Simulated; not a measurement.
# GaAs: Mo on a Ga site, part 2 of 3

Aim: put Mo on a Ga site into a supercell of GaAs (P6_3mc host), relax it, and see where its spin, its levels and any extra charge sit.

DFT PBE, scalar-relativistic, plane waves, PAW. Earlier steps stand in the parts before.

## Step 4: The neutral defect

Contents of input.yaml:

```yaml
crystal:
  lattice:
    - [5.990386, -3.458551, 6.586109]
    - [-5.990386, 3.458551, 6.586109]
    - [-5.990386, -10.375652, -6.586108]
  atoms:
    - { symbol: Mo, position: [0.1609381592, 0.830081071, 6.69797e-05], spin: 0.61 }
    - { symbol: Ga, position: [0.6682780444, 0.3348526569, 0.0001099193] }
    - { symbol: Ga, position: [0.8326483544, 1.0018273284, 0.8330675483] }
    - { symbol: Ga, position: [0.333589341, 0.4994384648, 0.8321120886] }
    - { symbol: Ga, position: [0.5002337362, 0.1668862194, 0.6667638158] }
    - { symbol: Ga, position: [1.0003783714, 0.6659675065, 0.6653125578] }
    - { symbol: Ga, position: [0.1674840382, 0.3335733994, 0.5000222623] }
    - { symbol: Ga, position: [0.6674192999, 0.8335285069, 0.5000765512] }
    - { symbol: Ga, position: [0.8335313934, 0.5001745081, 0.333360936] }
    - { symbol: Ga, position: [0.3351055881, 1.0006548364, 0.3348366949] }
    - { symbol: Ga, position: [0.5015058466, 0.6672909666, 0.1679291577] }
    - { symbol: Ga, position: [0.99949475, 0.1688673097, 0.1670104468] }
    - { symbol: Ga, position: [0.0849477308, 0.4160848328, 2.43892e-05] }
    - { symbol: Ga, position: [0.58340605, 0.9174414401, 2.30775e-05] }
    - { symbol: Ga, position: [0.7488228835, 0.582707584, 0.8324782399] }
    - { symbol: Ga, position: [0.2503256824, 0.0832300378, 0.8337534227] }
    - { symbol: Ga, position: [0.4168062059, 0.7502444374, 0.6666928445] }
    - { symbol: Ga, position: [0.9169124719, 0.2496939792, 0.6662849998] }
    - { symbol: Ga, position: [0.0836002235, 0.9167279498, 0.5002546286] }
    - { symbol: Ga, position: [0.5833904588, 0.4164807631, 0.4997474703] }
    - { symbol: Ga, position: [0.7500764898, 0.0835631519, 0.3333513235] }
    - { symbol: Ga, position: [0.2505719318, 0.5834486364, 0.3337208941] }
    - { symbol: Ga, position: [0.4164044016, 0.2492573056, 0.1661655858] }
    - { symbol: Ga, position: [0.9162381176, 0.7500248047, 0.1673534496] }
    - { symbol: As, position: [0.3492497883, 0.0148733789, -8.87363e-05], spin: 0.2 }
    - { symbol: As, position: [0.8550350938, 0.5209763741, -7.36726e-05] }
    - { symbol: As, position: [0.0204056876, 0.1867897237, 0.8328307905] }
    - { symbol: As, position: [0.5202814961, 0.6874044665, 0.8334061482] }
    - { symbol: As, position: [0.6870151866, 0.3527714573, 0.6661175044] }
    - { symbol: As, position: [0.1874068806, 0.8537703469, 0.6666950506] }
    - { symbol: As, position: [0.3541398246, 0.5203869929, 0.5002138076] }
    - { symbol: As, position: [0.853895233, 0.0201091918, 0.4998078308] }
    - { symbol: As, position: [0.0207932198, 0.6866713657, 0.3338177266] }
    - { symbol: As, position: [0.5206759119, 0.1870490012, 0.3333181953] }
    - { symbol: As, position: [0.6868795443, 0.8540118323, 0.1666129068] }
    - { symbol: As, position: [0.1874922329, 0.3540075384, 0.1672106556] }
    - { symbol: As, position: [0.2704684072, 0.6057932408, 3.32276e-05], spin: 0.2 }
    - { symbol: As, position: [0.7700560196, 0.1044403904, 3.45952e-05] }
    - { symbol: As, position: [0.9364979759, 0.7704169804, 0.8328533429], spin: 0.2 }
    - { symbol: As, position: [0.4375801043, 0.2701557692, 0.8338377094] }
    - { symbol: As, position: [0.6032436312, 0.9369631231, 0.6661946211] }
    - { symbol: As, position: [0.1033112455, 0.436284362, 0.6660136339] }
    - { symbol: As, position: [0.2703285161, 0.1039231937, 0.5006576696] }
    - { symbol: As, position: [0.7697506713, 0.6033707311, 0.4995024207] }
    - { symbol: As, position: [0.9370770006, 0.270822281, 0.3339484786] }
    - { symbol: As, position: [0.4373199902, 0.7702659875, 0.3340378969] }
    - { symbol: As, position: [0.603738485, 0.436310957, 0.1663347637] }
    - { symbol: As, position: [0.1036781888, 0.9376865375, 0.1673117805], spin: 0.2 }
magnetization:
  spin_polarized: true
basis:
  ecutwfc: 420
  fft_grid_basis: typed
kpoints:
  mp_grid: { grid: [2, 2, 2] }
hamiltonian:
  xc: pbe
  pseudopotentials: { kind: paw }
scf:
  occupations: { method: gaussian, width: 0.05 }
output:
  forces: true
  stress: false
  eigenvalues: true
  bader: true
  write_density: true
  volumetric_format: npy
  populations: true
```

Started as:

```console
> dft run input.yaml --threads 8 --pin off --max-ram 16384MiB --backend cpu --events-out ev --progress --plain --runs-dir out
```

The log of the run:

```text
Warning: RAYON_NUM_THREADS=8 ignored (pool sized by the plan → 8); use --threads N
Engine: dft, aarch64-unknown-linux-gnu
Pseudopotentials: kind: paw
Pseudopotential: Mo, paw, valence charge 14, recommended cutoff 420 eV (normal), Mo.paw
Pseudopotential: Ga, paw, valence charge 13, recommended cutoff 420 eV (normal), Ga.paw
Pseudopotential: As, paw, valence charge 15, recommended cutoff 420 eV (normal), As.paw
Functional definition: PBE
  parameter kappa = 0.804
  parameter beta = 0.06672455060314922
  exchange = pbe_x(kappa = kappa, mu = beta*pi^2/3)
  correlation = pbe_c(beta = beta)
Crystal: 48 atoms, lattice volume = 1091.611 Å³
Basis set: ecut = 420 eV, 21217 PW (Γ), exchange–correlation on 128×128×192 points (8 copies of the dense FFT grid, shifted against one another)
Bands: 405, of which v1, the nominal top of the filled ones, is band 337 counted from 1 (336 counted from 0)
Symmetry: 1 space group operations
Space group: P1 (ITA 1), of the structure as read, at distance tolerance 1.0e-4 Å
Magnetic group: BNS 1.1 (UNI 1), of the structure as read, at distance tolerance 1.0e-4 Å
k-points: 8
Non-local potential: Mo, projectors of the file, l = 0: 3, l = 1: 2, l = 2: 2, l = 3: 1
Non-local potential: Ga, projectors of the file, l = 0: 2, l = 1: 2, l = 2: 3, l = 3: 1
Non-local potential: As, projectors of the file, l = 0: 2, l = 1: 2, l = 2: 3, l = 3: 1
PAW form: soft (Blöchl's): semilocal exchange-correlation on the pseudo side does not see the compensation charge
PAW one-centre angular grid: Mo, 590 points (default); XC on 64 Gauss nodes
PAW one-centre angular grid: Ga, 590 points (default); XC on 64 Gauss nodes
PAW one-centre angular grid: As, 590 points (default); XC on 64 Gauss nodes
Initial density: superposition of atomic densities (chi_scale 0.1, normalization cell)
Starting moments: Σ|m| = 1.41 μB on 5 of 48 sites
Initial wavefunctions: pseudopotential atomic-orbital guess
Functional: x = pbe(κ = 0.804, μ = 0.2195149727645171), c = pbe(β = 0.06672455060314922)
iter 1 solved again at ethr=2.43e-3 eV; its pass at ethr=3.10e-3 eV (dr2=1.64e1 eV) is discarded
SCF iter   1: F=—  HF=-208524.129223 eV  |F-HF|=—  |Δ(HF+E_count)|=         —  Δρ=1.86e-2 (↑1.82e-2 ↓1.86e-2)  dr2=1.64e1  dr2_m=7.50e-2  M=1.250 μB ∫|m|=1.301 μB  β_m=0.30  ethr=2.43e-3  ⟨swp⟩=1.1  Hψ=29019  notcnv=0
Mixer restart at iter 1: flushing history
preconditioner: auto → Kerker (q_TF=auto, 2.517 Å⁻¹)  [metal: Δε(μ)=0.015 eV  Ē_g=13.792 eV  σ=0.050 eV  W_gap=0.17  n_scr=300 (ndim 8)  ℏωp=23.2 eV  f_vac=0.014  D(μ)=11.60/eV (n_scr^D=36)]
spin=Collinear: Kerker preconditioning applied to the charge; magnetization (m = ρ↑ − ρ↓) channel mixes plain (no charge-response kernel on spin).
SCF iter   2: F=—  HF=-208524.572126 eV  |F-HF|=—  |Δ(HF+E_count)|=   4.43e-1  Δρ=1.45e-2 (↑1.42e-2 ↓1.45e-2)  dr2=9.52e0  dr2_m=4.65e-2  M=1.246 μB ∫|m|=1.315 μB  β_m=0.65  ethr=2.43e-3  ⟨swp⟩=2.0  Hψ=7564  notcnv=0
SCF iter   3: F=—  HF=-208526.045840 eV  |F-HF|=—  |Δ(HF+E_count)|=    1.47e0  Δρ=4.35e-3 (↑4.01e-3 ↓4.35e-3)  dr2=1.38e0  dr2_m=3.48e-3  M=1.000 μB ∫|m|=1.172 μB  β_m=0.61  ethr=1.41e-3  ⟨swp⟩=2.0  Hψ=9735  notcnv=0  defer=775
SCF iter   4: F=—  HF=-208525.791651 eV  |F-HF|=—  |Δ(HF+E_count)|=   2.54e-1  Δρ=2.21e-3 (↑1.93e-3 ↓2.21e-3)  dr2=6.21e-1  dr2_m=2.26e-3  M=1.000 μB ∫|m|=1.175 μB  β_m=0.81  ethr=2.05e-4  ⟨swp⟩=2.1  Hψ=10211  notcnv=0  defer=834
SCF iter   5: F=—  HF=-208525.817506 eV  |F-HF|=—  |Δ(HF+E_count)|=   2.59e-2  Δρ=8.31e-4 (↑7.98e-4 ↓8.31e-4)  dr2=8.01e-2  dr2_m=2.81e-4  M=1.007 μB ∫|m|=1.170 μB  β_m=0.83  ethr=9.23e-5  ⟨swp⟩=2.1  Hψ=8078  notcnv=0  defer=952
SCF iter   6: F=—  HF=-208525.845904 eV  |F-HF|=—  |Δ(HF+E_count)|=   2.84e-2  Δρ=5.97e-4 (↑4.28e-4 ↓5.97e-4)  dr2=2.00e-2  dr2_m=5.67e-4  M=1.044 μB ∫|m|=1.207 μB  β_m=0.78  ethr=1.19e-5  ⟨swp⟩=2.0  Hψ=12757  notcnv=0  defer=952
SCF iter   7: F=—  HF=-208525.849110 eV  |F-HF|=—  |Δ(HF+E_count)|=   3.21e-3  Δρ=2.65e-4 (↑2.60e-4 ↓2.65e-4)  dr2=5.15e-3  dr2_m=7.81e-5  M=1.047 μB ∫|m|=1.215 μB  β_m=0.89  ethr=2.96e-6  ⟨swp⟩=2.0  Hψ=11871  notcnv=0  defer=952
SCF iter   8: F=—  HF=-208525.852912 eV  |F-HF|=—  |Δ(HF+E_count)|=   3.80e-3  Δρ=1.36e-4 (↑8.42e-5 ↓1.36e-4)  dr2=1.58e-3  dr2_m=1.87e-5  M=1.040 μB ∫|m|=1.212 μB  β_m=0.94  ethr=7.65e-7  ⟨swp⟩=2.0  Hψ=10900  notcnv=0  defer=952
SCF iter   9: F=—  HF=-208525.853624 eV  |F-HF|=—  |Δ(HF+E_count)|=   7.12e-4  Δρ=5.61e-5 (↑5.02e-5 ↓5.61e-5)  dr2=4.02e-4  dr2_m=2.29e-6  M=1.038 μB ∫|m|=1.209 μB  β_m=0.91  ethr=2.34e-7  ⟨swp⟩=2.0  Hψ=11872  notcnv=0  defer=952
SCF iter  10: F=—  HF=-208525.853722 eV  |F-HF|=—  |Δ(HF+E_count)|=   9.83e-5  Δρ=4.27e-5 (↑4.15e-5 ↓4.27e-5)  dr2=1.67e-4  dr2_m=2.76e-7  M=1.040 μB ∫|m|=1.211 μB  β_m=0.75  ethr=5.98e-8  ⟨swp⟩=2.0  Hψ=10203  notcnv=0  defer=952
SCF iter  11: F=—  HF=-208525.853703 eV  |F-HF|=—  |Δ(HF+E_count)|=   1.95e-5  Δρ=1.86e-5 (↑1.80e-5 ↓1.86e-5)  dr2=8.16e-5  dr2_m=9.63e-8  M=1.041 μB ∫|m|=1.211 μB  β_m=0.87  ethr=2.48e-8  ⟨swp⟩=2.0  Hψ=10897  notcnv=0  defer=952
SCF iter  12: F=—  HF=-208525.853706 eV  |F-HF|=—  |Δ(HF+E_count)|=   2.78e-6  Δρ=1.57e-5 (↑1.16e-5 ↓1.57e-5)  dr2=3.47e-5  dr2_m=1.60e-7  M=1.041 μB ∫|m|=1.212 μB  β_m=0.80  ethr=1.21e-8  ⟨swp⟩=2.0  Hψ=11043  notcnv=0  defer=952
SCF iter  13: F=—  HF=-208525.853706 eV  |F-HF|=—  |Δ(HF+E_count)|=   4.04e-7  Δρ=8.89e-6 (↑8.36e-6 ↓8.89e-6)  dr2=1.17e-5  dr2_m=1.03e-8  M=1.041 μB ∫|m|=1.212 μB  β_m=0.68  ethr=5.15e-9  ⟨swp⟩=2.0  Hψ=11536  notcnv=0  defer=952
SCF iter  14: F=—  HF=-208525.853705 eV  |F-HF|=—  |Δ(HF+E_count)|=   6.82e-7  Δρ=5.79e-6 (↑5.73e-6 ↓5.79e-6)  dr2=3.29e-6  dr2_m=4.68e-8  M=1.041 μB ∫|m|=1.212 μB  β_m=0.84  ethr=1.74e-9  ⟨swp⟩=2.0  Hψ=10292  notcnv=0  defer=952
SCF iter  15: F=—  HF=-208525.853708 eV  |F-HF|=—  |Δ(HF+E_count)|=   2.43e-6  Δρ=3.30e-6 (↑2.75e-6 ↓3.30e-6)  dr2=9.91e-7  dr2_m=1.52e-8  M=1.042 μB ∫|m|=1.212 μB  β_m=0.80  ethr=4.89e-10  ⟨swp⟩=2.0  Hψ=11024  notcnv=0  defer=952
SCF iter  16: F=—  HF=-208525.853708 eV  |F-HF|=—  |Δ(HF+E_count)|=   9.38e-8  Δρ=1.84e-6 (↑1.33e-6 ↓1.84e-6)  dr2=3.78e-7  dr2_m=3.93e-9  M=1.042 μB ∫|m|=1.212 μB  β_m=0.78  ethr=1.47e-10  ⟨swp⟩=2.0  Hψ=11872  notcnv=0  defer=952
SCF iter  17: F=—  HF=-208525.853708 eV  |F-HF|=—  |Δ(HF+E_count)|=  6.11e-10  Δρ=1.08e-6 (↑7.95e-7 ↓1.08e-6)  dr2=1.12e-7  dr2_m=2.21e-9  M=1.042 μB ∫|m|=1.212 μB  β_m=0.89  ethr=5.61e-11  ⟨swp⟩=2.0  Hψ=11062  notcnv=0  defer=952
SCF iter  18: F=-208525.853708 eV  HF=-208525.853708 eV  |F-HF|=2.62e-8  |Δ(HF+E_count)|=   2.98e-8  Δρ=5.12e-7 (↑4.17e-7 ↓5.12e-7)  dr2=3.40e-8  dr2_m=9.66e-11  M=1.042 μB ∫|m|=1.212 μB  ethr=1.49e-11  ⟨swp⟩=7.4  Hψ=32333  notcnv=0
SCF 1 converged in 18 iterations: F = -208525.853708 eV  dr2 = 3.40e-8
SCF converged after 18 iterations
Magnetization: 1.0417 μB (337.0209 up, 335.9791 down)
Absolute magnetization: 1.2114 μB (∫|ρ↑−ρ↓|, with the PAW one-centre terms)
Spin contamination: 0.0353 ħ² per cell (⟨S²⟩ above its minimum at these occupations)
Per-site moments (μB) at R_I (Å): [(0.6059329840413689, 1.0021827971562232), (-0.0002578820282435922, 1.010141975279856), (0.00614600166679497, 1.010114008654738), (0.006771349946865884, 1.0103913816392605), (0.001135471596695028, 1.0096467803232583), (0.0022416934836869797, 1.010252557848058), (0.0003007101689765314, 1.0097492407665416), (0.0002931733091721023, 1.0097252328843545), (0.001150475464843451, 1.0098020828086915), (0.0022319761174585573, 1.0101496373462813), (0.006853900897280239, 1.0104691488695259), (0.006071113278842393, 1.0101587909202105), (0.0022795288879286064, 1.0108585083339667), (0.0025671342467441156, 1.0113389368390222), (0.006171685591425541, 1.0094579168113467), (0.004900809903672384, 1.0107146002015686), (0.00014127264415152618, 1.009617476428066), (0.00046178481629400957, 1.0099396859064869), (0.0002578259335018323, 1.0096720064629705), (0.00026314645460353425, 1.0096793795700545), (0.0001435784826759081, 1.0095188080960227), (0.0004573634023676527, 1.0097976583963153), (0.004938726591024137, 1.010997324222382), (0.0062213503034325894, 1.0096136959914768), (-0.003941674820273339, 1.0141106229366197), (0.00037356893749664597, 1.012598378126064), (0.0019872949187997196, 1.0099396859064869), (0.0031211012930528175, 1.0094579168113467), (0.0016715613295227752, 1.010467363054633), (0.0009397811331133236, 1.009617476428066), (0.0005043486475285603, 1.0100657062191454), (0.0005002259343036489, 1.0100464508907945), (0.001686028505458336, 1.0105391743182945), (0.0009330346140771772, 1.0095188080960227), (0.0031422793198241862, 1.0096136959914768), (0.001965071884669888, 1.0097976583963153), (-0.006487021222291999, 1.0021827971562232), (0.0007705835475481242, 1.010141975279856), (-0.007427054195305057, 1.0023973307499954), (0.0032864417959155546, 1.0112575555493937), (0.0016612115392309339, 1.0100739335238296), (0.0006226032484829289, 1.0097492407665416), (0.00037574582604714825, 1.0096467803232583), (0.0003720439972538993, 1.0097252328843545), (0.0016434926539135072, 1.010026164518), (0.0006320309194364052, 1.009754870616182), (0.003336582192194774, 1.0112361264894614), (-0.00744856000381517, 1.0026513248776379)]
Free energy (F): -208525.853708 eV
Harris-Foulkes:  -208525.853708 eV  (|F-HF|=2.62e-8)
Internal energy: -208525.841718 eV  (E = F + TS)
E sigma→0 (E₀):  -208525.847713 eV
Entropy (-TS):   -0.011990 eV (-0.250 meV/atom)
Fermi energy:    8.821234 eV
--- Per-component energies (eV) ---
  E_band       = -7629.358813
  E_kinetic    = 5590.428676
  E_local      = -93561.676078  (includes V_loc(G=0)·N_el)
  E_nonlocal   = -6177.461369
  E_hartree    = 47014.788663
  E_xc         = -3675.300968
  E_vxc        = -3467.519085  (∫ρ·V_xc dr)
  E_paw        = -92995.722207  (= ΣΔE_a)
  E_vpaw       = -4042.706706  (= ΣTr[D̂ρ^β])
  E_aug_tail   = -0.002699  (compensation charges beyond the density's cutoff)
  E_ewald      = -64720.895736
  E_smearing   = -0.011990  (= −TS)
  E_closure    = -0.000000  (closes the sum)
  Σ components = -208525.853708   (vs F -208525.853708, Δ=0.00e0)
--- Forces (eV/Å), atoms counted from 1 ---
  atom   1  Mo    -0.00337103    -0.00397850    -0.00151931
  atom   2  Ga     0.00053365     0.00084314    -0.00384436
  atom   3  Ga    -0.00398987    -0.00189961     0.00230725
  atom   4  Ga     0.00193409    -0.00078512    -0.00106234
  atom   5  Ga    -0.00290281    -0.00275773    -0.00190887
  atom   6  Ga     0.00108255     0.00082712    -0.00032646
  atom   7  Ga     0.00111168     0.00013868    -0.00106943
  atom   8  Ga    -0.00037034     0.00064465     0.00267337
  atom   9  Ga    -0.00167040     0.00241370    -0.00318942
  atom  10  Ga    -0.00122133     0.00032248     0.00169297
  atom  11  Ga    -0.00023597    -0.00186039     0.00135259
  atom  12  Ga     0.00232002    -0.00138813     0.00074863
  atom  13  Ga    -0.00146649     0.00271976    -0.00228774
  atom  14  Ga     0.00232362    -0.00027426    -0.00152323
  atom  15  Ga     0.00090784    -0.00242855    -0.00205016
  atom  16  Ga    -0.00010006     0.00124791    -0.00214094
  atom  17  Ga    -0.00012269    -0.00020850    -0.00080589
  atom  18  Ga     0.00065740    -0.00034841     0.00073357
  atom  19  Ga    -0.00006549     0.00148894    -0.00044599
  atom  20  Ga    -0.00195688     0.00179100    -0.00125491
  atom  21  Ga     0.00244900    -0.00168275    -0.00062755
  atom  22  Ga    -0.00156123    -0.00101844     0.00101210
  atom  23  Ga    -0.00497999    -0.00100325     0.00055652
  atom  24  Ga    -0.00379331    -0.00080629     0.00475870
  atom  25  As     0.00162917    -0.00278438    -0.00500548
  atom  26  As     0.00459979    -0.00176054     0.00813989
  atom  27  As     0.00009764     0.00162550    -0.00113065
  atom  28  As    -0.00289388    -0.00169651     0.00253925
  atom  29  As     0.00031376    -0.00035920     0.00167322
  atom  30  As    -0.00218401     0.00075915     0.00168914
  atom  31  As     0.00059379    -0.00265972     0.00061781
  atom  32  As     0.00067980     0.00245700     0.00054882
  atom  33  As     0.00137119    -0.00421933     0.00303582
  atom  34  As    -0.00243123     0.00381332     0.00039899
  atom  35  As     0.00172898     0.00093931     0.00077323
  atom  36  As     0.00509874    -0.00364440    -0.00041837
  atom  37  As    -0.00618625     0.00404727     0.00173029
  atom  38  As     0.00140339     0.00211210     0.00102094
  atom  39  As     0.00217522     0.00236697     0.00131613
  atom  40  As     0.00442140     0.00082300     0.00279912
  atom  41  As    -0.00023814     0.00400675    -0.00280554
  atom  42  As    -0.00286573    -0.00130446    -0.00421899
  atom  43  As    -0.00023951     0.00194038    -0.00011925
  atom  44  As     0.00302919     0.00021794     0.00028222
  atom  45  As    -0.00190772    -0.00124589    -0.00124632
  atom  46  As     0.00025418     0.00274420    -0.00437394
  atom  47  As     0.00387128    -0.00150947     0.00127003
  atom  48  As     0.00216534     0.00133446    -0.00029522
  max |Σ_I F_I| component: 1.66e-6 eV/Å
--- Band table (eV; the first three rows and the last of 16) ---
[... 4 lines left out ...]
--- Löwdin populations: 48 sites ---
  site symbol       q [e]    m [muB]
     0     Mo     13.7341     0.9130
     1     Ga     12.9396    -0.0005
     2     Ga     12.9593     0.0164
     3     Ga     12.9575     0.0184
     4     Ga     12.9429     0.0028
     5     Ga     12.9622     0.0071
     6     Ga     12.9378     0.0007
     7     Ga     12.9379     0.0007
     8     Ga     12.9429     0.0029
     9     Ga     12.9622     0.0071
    10     Ga     12.9574     0.0186
    11     Ga     12.9594     0.0163
    12     Ga     12.9608     0.0064
    13     Ga     12.9482     0.0066
    14     Ga     12.9543     0.0146
    15     Ga     12.9474     0.0115
    16     Ga     12.9410     0.0005
    17     Ga     12.9391     0.0003
    18     Ga     12.9398     0.0004
    19     Ga     12.9398     0.0004
    20     Ga     12.9409     0.0006
    21     Ga     12.9391     0.0003
    22     Ga     12.9474     0.0116
    23     Ga     12.9543     0.0147
    24     As     15.0348    -0.0157
    25     As     15.0178     0.0006
    26     As     15.0146     0.0028
    27     As     15.0141     0.0053
    28     As     15.0175     0.0026
    29     As     15.0156     0.0013
    30     As     15.0176     0.0007
    31     As     15.0176     0.0007
    32     As     15.0175     0.0027
    33     As     15.0156     0.0013
    34     As     15.0141     0.0053
    35     As     15.0145     0.0028
    36     As     15.0209    -0.0225
    37     As     15.0167     0.0008
    38     As     15.0234    -0.0241
    39     As     15.0110     0.0057
    40     As     15.0115     0.0025
    41     As     15.0160     0.0007
    42     As     15.0111     0.0004
    43     As     15.0111     0.0003
    44     As     15.0115     0.0025
    45     As     15.0160     0.0007
    46     As     15.0110     0.0058
    47     As     15.0239    -0.0241
  spilling = 0.001574 (of n_electrons = 673.000000)
--- Bader charges: 48 sites ---
  site symbol  charge [e]  shift [e]    m [muB]
     0     Mo      0.7277     0.0026     0.8264
     1     Ga      0.6860     0.0005    -0.0002
     2     Ga      0.6716     0.0004     0.0112
     3     Ga      0.6721     0.0004     0.0129
     4     Ga      0.6840     0.0005     0.0023
     5     Ga      0.6704     0.0004     0.0045
     6     Ga      0.6908     0.0006     0.0005
     7     Ga      0.6908     0.0006     0.0005
     8     Ga      0.6839     0.0005     0.0024
     9     Ga      0.6704     0.0004     0.0045
    10     Ga      0.6722     0.0004     0.0130
    11     Ga      0.6716     0.0004     0.0111
    12     Ga      0.6675     0.0004     0.0043
    13     Ga      0.6799     0.0004     0.0050
    14     Ga      0.6740     0.0004     0.0104
    15     Ga      0.6794     0.0004     0.0087
    16     Ga      0.6886     0.0005     0.0005
    17     Ga      0.6910     0.0006     0.0005
    18     Ga      0.6896     0.0005     0.0005
    19     Ga      0.6896     0.0006     0.0005
    20     Ga      0.6887     0.0005     0.0005
    21     Ga      0.6909     0.0006     0.0005
    22     Ga      0.6793     0.0004     0.0088
    23     Ga      0.6741     0.0004     0.0104
    24     As     -0.6777     0.0006     0.0154
    25     As     -0.6846     0.0005     0.0017
    26     As     -0.6834     0.0005     0.0037
    27     As     -0.6824     0.0005     0.0066
    28     As     -0.6857     0.0005     0.0038
    29     As     -0.6867     0.0006     0.0021
    30     As     -0.6884     0.0006     0.0008
    31     As     -0.6884     0.0006     0.0008
    32     As     -0.6857     0.0005     0.0039
    33     As     -0.6867     0.0006     0.0020
    34     As     -0.6824     0.0005     0.0067
    35     As     -0.6834     0.0005     0.0036
    36     As     -0.6693     0.0008     0.0089
    37     As     -0.6852     0.0005     0.0029
    38     As     -0.6751     0.0008     0.0072
    39     As     -0.6783     0.0005     0.0068
    40     As     -0.6827     0.0005     0.0034
    41     As     -0.6884     0.0006     0.0015
    42     As     -0.6823     0.0005     0.0005
    43     As     -0.6823     0.0006     0.0005
    44     As     -0.6827     0.0005     0.0034
    45     As     -0.6883     0.0006     0.0016
    46     As     -0.6783     0.0005     0.0069
    47     As     -0.6755     0.0008     0.0072
  estimated error of the sums over rays = 4.5e-4 e
```

Wall time 9.7 min (8 threads of Arm Neoverse N1, shared host); peak memory 12 GiB.

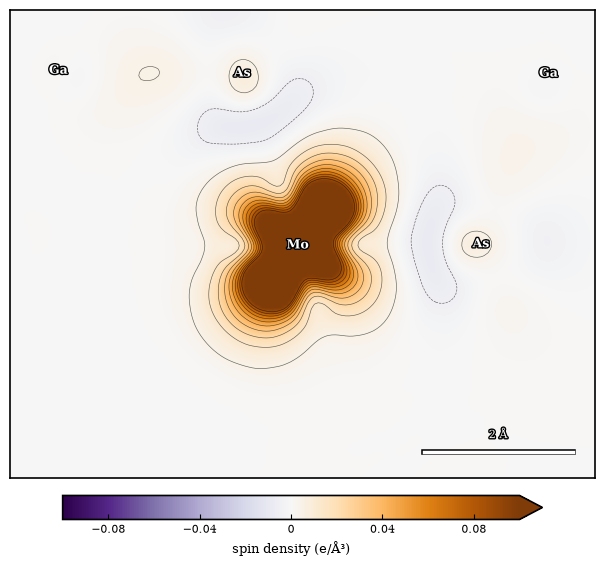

Spin density (up less down): a map on a plane through the defect site (centre) and two of its neighbours.

> What does the spin density show?

The supercell carries 1.0 μB.
The unpaired spin is localised: about 85 % lies on the atoms within 3.2 Å of the site, which are 10 % of all atoms; mostly on the Mo atom at the site (75 %).

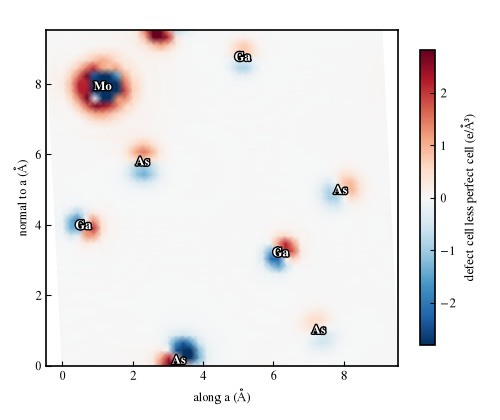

Density of the defect cell less that of the perfect one in a lattice plane of the grid's cell (edges 9.55 and 9.55 Å, at 0.000 of the third edge), which holds Mo and Ga and As; moved atoms show as pairs of gain and loss.

(Continued in part 3 of 3.)
